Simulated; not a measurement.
# Atoms in Ru₂Si₃

Ru₂Si₃ in the orthorhombic space group Pbcn, a = 11.024 Å, b = 8.938 Å and c = 5.518 Å. This is the relaxed structure, by PBEsol.

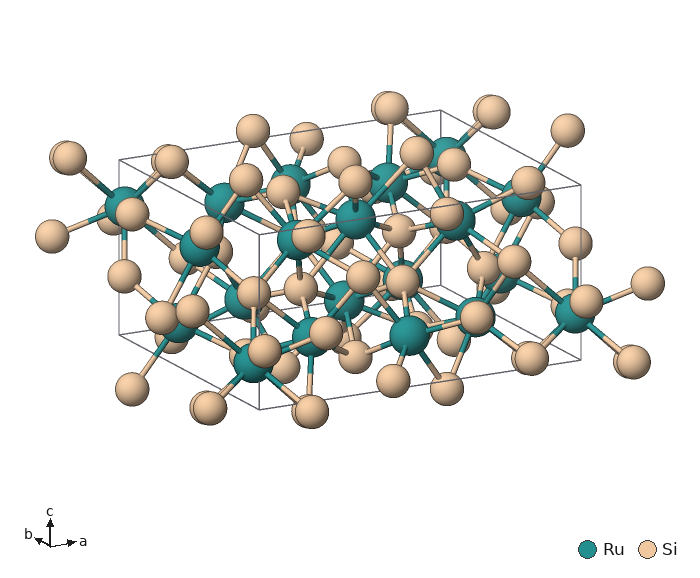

The frame is the conventional cell. Atoms beyond the cell are drawn where they complete the neighbours of those inside.

Of the 16 Ru atoms in the cell, 4 have six Si neighbours, four at 2.31–2.36 Å and two at 2.45 Å. 4 have eight Si neighbours, four at 2.37–2.39 Å and four at 2.59–2.73 Å. The other 8 have seven Si neighbours, 2.35–2.51 Å away. The bonds link all atoms into one three-dimensional net.

The conventional cell holds 8 formula units in 543.6 Å³, which makes a density of 7.00 g/cm³. The structure is taken as given: this run doesn't tell whether it is the form that the compound takes at room conditions.

Measured cost: 3.1 min on 4 threads of Arm Neoverse V2, shared host (cell relaxation, PBEsol, Si3Ru2, 40 atoms, k-mesh 3×3×5, cutoff 420 eV).
